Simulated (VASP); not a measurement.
# KF: band edges, masses and strain, part 3 of 7

Aim: the gap of KF, the masses at its band edges and their response to strain. The start is a cell from a database of measured crystal structures.

VASP 6.6.1, plane waves and PAW; the level of theory is named at each step.

Still holding for the runs below: LASPH is switched on together with spin-orbit coupling, so the change from the scalar run holds both.

So far, least gap on mesh and path (eV): step 3 (bands on a dense mesh, PBE) 6.17; step 5 (bands with spin-orbit coupling, PBE, spin-orbit coupling) 6.14.

**6. Effective masses with spin-orbit coupling**

Level of this step: PBE, spin-orbit coupling; plane waves and PAW (K_sv, F) (VASP).

The masses are taken again with the coupling, at the edges of the step before.

Contents of INCAR:

```
SYSTEM = KF
PREC = Accurate
ENCUT = 520
EDIFF = 1E-08
NELM = 100
ISMEAR = 0
SIGMA = 0.02
LREAL = .FALSE.
ALGO = Normal
GGA = PE
LNONCOLLINEAR = .TRUE.
MAGMOM = 0 0 0 0 0 0
NBANDS = 28
GGA_COMPAT = .FALSE.
LASPH = .TRUE.
LSORBIT = .TRUE.
LORBIT = 11
LWAVE = .FALSE.
LCHARG = .FALSE.
KPAR = 4
```

Contents of POSCAR:

```
KF
1.0
    0.0000000000      2.6718500000      2.6718500000
    2.6718500000      0.0000000000      2.6718500000
    2.6718500000      2.6718500000      0.0000000000
K F
1 1
Direct
    0.0000000000      0.0000000000      0.0000000000
    0.5000000000      0.5000000000      0.5000000000
```

Contents of KPOINTS:

```
Automatic mesh
0
Gamma
10 10 10
0 0 0
```

Contents of KPOINTS_OPT:

```
points round the band edges
26
Reciprocal
  0.0000000000   0.0000000000   0.0000000000 1
  0.0000000000   0.0000000000   0.0000000000 1
  0.0000000000  -0.0034019051  -0.0034019051 1
  0.0000000000   0.0034019051   0.0034019051 1
 -0.0034019051   0.0000000000  -0.0034019051 1
  0.0034019051   0.0000000000   0.0034019051 1
 -0.0034019051  -0.0034019051   0.0000000000 1
  0.0034019051   0.0034019051   0.0000000000 1
  0.0000000000  -0.0127571440  -0.0127571440 1
  0.0000000000   0.0127571440   0.0127571440 1
 -0.0127571440   0.0000000000  -0.0127571440 1
  0.0127571440   0.0000000000   0.0127571440 1
 -0.0127571440  -0.0127571440   0.0000000000 1
  0.0127571440   0.0127571440   0.0000000000 1
  0.0000000000  -0.0034019051  -0.0034019051 1
  0.0000000000   0.0034019051   0.0034019051 1
 -0.0034019051   0.0000000000  -0.0034019051 1
  0.0034019051   0.0000000000   0.0034019051 1
 -0.0034019051  -0.0034019051   0.0000000000 1
  0.0034019051   0.0034019051   0.0000000000 1
  0.0000000000  -0.0127571440  -0.0127571440 1
  0.0000000000   0.0127571440   0.0127571440 1
 -0.0127571440   0.0000000000  -0.0127571440 1
  0.0127571440   0.0000000000   0.0127571440 1
 -0.0127571440  -0.0127571440   0.0000000000 1
  0.0127571440   0.0127571440   0.0000000000 1
```

PAW data sets: K_sv and F (PBE family, release 64).

Launch:

```
mpirun -np 4 vasp_ncl
```

Output:

```text
[... set-up lines as in an earlier step ...]
 entering main loop
       N       E                     dE             d eps       ncg     rms          rms(c)
[... 12 cycles as in an earlier step ...]
DAV:  13    -0.829424281367E+01   -0.12281E-05   -0.42887E-06  3360   0.219E-02    0.277E-03
DAV:  14    -0.829424322730E+01   -0.41363E-06   -0.75360E-07  3336   0.665E-03    0.179E-03
DAV:  15    -0.829424324441E+01   -0.17113E-07   -0.36543E-07  2788   0.496E-03    0.568E-04
DAV:  16    -0.829424322884E+01    0.15576E-07   -0.47169E-09  2604   0.648E-04    0.202E-04
DAV:  17    -0.829424323206E+01   -0.32194E-08   -0.18146E-09  2004   0.368E-04
   1 F= -.82942432E+01 E0= -.82942432E+01  d E =-.327089E-32  mag=    -0.0000     0.0000    -0.0000
 Start KPOINTS_OPT (optional k-point list driver)
k-point batch [1-26\26]
       N       E                     dE             ncg
DAV:   1    -0.111959924491E+04   -0.12249E+04     1456
DAV:   2    -0.469212272830E+04   -0.35725E+04     1732
DAV:   3    -0.489810934407E+04   -0.20599E+03     2020
DAV:   4    -0.491335349335E+04   -0.15244E+02     1888
DAV:   5    -0.491343741825E+04   -0.83925E-01     1672
DAV:   6    -0.491343854530E+04   -0.11270E-02     1964
DAV:   7    -0.491343854845E+04   -0.31478E-05     1732
DAV:   8    -0.491343854847E+04   -0.28134E-07     1568
DAV:   9    -0.491343854848E+04   -0.18954E-08     1064
```

Run time: 64 s. Hardware: 4 MPI ranks of AMD EPYC 7R43, shared host; peak memory 1.2 GiB.

Parts of OUTCAR (step 6):

```text
   NELECT =      16.0000    total number of electrons

 E-fermi :  -2.6235

 k-point     1 :       0.0000    0.0000    0.0000
  band No.  band energies     occupation
    ...
     12      -2.8466      1.00000
     13      -2.7837      1.00000
     14      -2.7837      1.00000
     15      -2.7837      1.00000
     16      -2.7837      1.00000
     17       3.3612      0.00000
     18       3.3612      0.00000
     19       7.8733      0.00000
     20       7.8733      0.00000
     21       7.8733      0.00000
    ...

  Total        0.3384271      0.3384271      0.3384271      0.0000000      0.0000000      0.0000000
  in kB       14.2137761     14.2137761     14.2137761      0.0000000      0.0000000      0.0000000
  external PRESSURE =      14.2137761 kB  Pullay stress =       0.0000000 kB

 POSITION                                       TOTAL-FORCE (eV/Angst)
 -----------------------------------------------------------------------------------
      0.00000      0.00000      0.00000         0.000000     -0.000000      0.000000
      2.67185      2.67185      2.67185        -0.000000      0.000000     -0.000000
 -----------------------------------------------------------------------------------
    total drift:                                0.000000      0.000000      0.000000

  FREE ENERGIE OF THE ION-ELECTRON SYSTEM (eV)
  ---------------------------------------------------
  free  energy   TOTEN  =        -8.2942432321 eV

  energy  without entropy=       -8.2942432321  energy(sigma->0) =       -8.29424323

 magnetization (x)
# of ion       s       p       d       tot
------------------------------------------
    1        0.000   0.000   0.000   0.000
    2        0.000   0.000   0.000   0.000
--------------------------------------------------
tot          0.000   0.000   0.000   0.000

 magnetization (y)
# of ion       s       p       d       tot
------------------------------------------
    1       -0.000   0.000  -0.000  -0.000
    2        0.000   0.000   0.000   0.000
--------------------------------------------------
tot         -0.000   0.000  -0.000  -0.000

 magnetization (z)
# of ion       s       p       d       tot
------------------------------------------
    1        0.000   0.000   0.000   0.000
    2        0.000  -0.000   0.000  -0.000
--------------------------------------------------
tot          0.000  -0.000   0.000   0.000

[... 10 parts as in an earlier step ...]

[... 8 further parts left out ...]
```

This step gave:

```yaml
scf_cycles: 17
fermi_energy: -2.623 eV
pressure: 1.421 GPa
```

The spin moment in the PAW sphere vanishes on all atoms.

On-site spin-orbit energy by atom:

| atom | on-site spin-orbit energy (eV) |
| --- | --- |
| K1 | -0.0080 |
| F2 | -0.0004 |

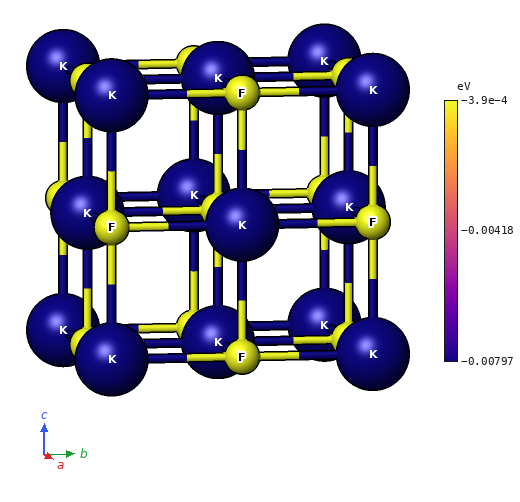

Atoms coloured by on-site spin-orbit energy. Some periodic images of atoms are drawn too.

Central differences; holes have negative curvature. Effective masses along the Cartesian axes:

| edge | band from the gap | direction | step (Å⁻¹) | mass (electron masses) |
| --- | --- | --- | --- | --- |
| VBM | -1 | x | 0.008 | -14.83 |
| VBM | -2 | x | 0.008 | -14.83 |
| VBM | -3 | x | 0.008 | -1.526 |
| VBM | -4 | x | 0.008 | -1.526 |
| VBM | -1 | y | 0.008 | -14.83 |
| VBM | -2 | y | 0.008 | -14.83 |
| VBM | -3 | y | 0.008 | -1.526 |
| VBM | -4 | y | 0.008 | -1.526 |
| VBM | -1 | z | 0.008 | -14.83 |
| VBM | -2 | z | 0.008 | -14.83 |
| VBM | -3 | z | 0.008 | -1.526 |
| VBM | -4 | z | 0.008 | -1.526 |
| VBM | -1 | x | 0.03 | -15.29 |
| VBM | -2 | x | 0.03 | -15.29 |
| VBM | -3 | x | 0.03 | -1.545 |
| VBM | -4 | x | 0.03 | -1.545 |
| VBM | -1 | y | 0.03 | -15.29 |
| VBM | -2 | y | 0.03 | -15.29 |
| VBM | -3 | y | 0.03 | -1.545 |
| VBM | -4 | y | 0.03 | -1.545 |
| VBM | -1 | z | 0.03 | -15.29 |
| VBM | -2 | z | 0.03 | -15.29 |
| VBM | -3 | z | 0.03 | -1.545 |
| VBM | -4 | z | 0.03 | -1.545 |
| CBM | 1 | x | 0.008 | 0.5417 |
| CBM | 2 | x | 0.008 | 0.5417 |
| CBM | 1 | y | 0.008 | 0.5417 |
| CBM | 2 | y | 0.008 | 0.5417 |
| CBM | 1 | z | 0.008 | 0.5417 |
| CBM | 2 | z | 0.008 | 0.5417 |
| CBM | 1 | x | 0.03 | 0.5461 |
| CBM | 2 | x | 0.03 | 0.5461 |
| CBM | 1 | y | 0.03 | 0.5461 |
| CBM | 2 | y | 0.03 | 0.5461 |
| CBM | 1 | z | 0.03 | 0.5461 |
| CBM | 2 | z | 0.03 | 0.5461 |

[end of part 3 of 7]

[Lines on the potential files, build, host, timing and source positions are cut from VASP's logs without a mark.]

[Logs are printed without paths, hosts, clocks, repeated set-up lines and the standing remarks that a program may print on its own settings, such as how far it seeks lower states.]

[Hosts, paths, dates, database ids (printed as entryN), source tags and the programs' standing remarks are cut or masked in the printed files.]

[In band tables of VASP the shares of atoms and orbitals are scaled to a sum of 1 inside the atoms' spheres.]
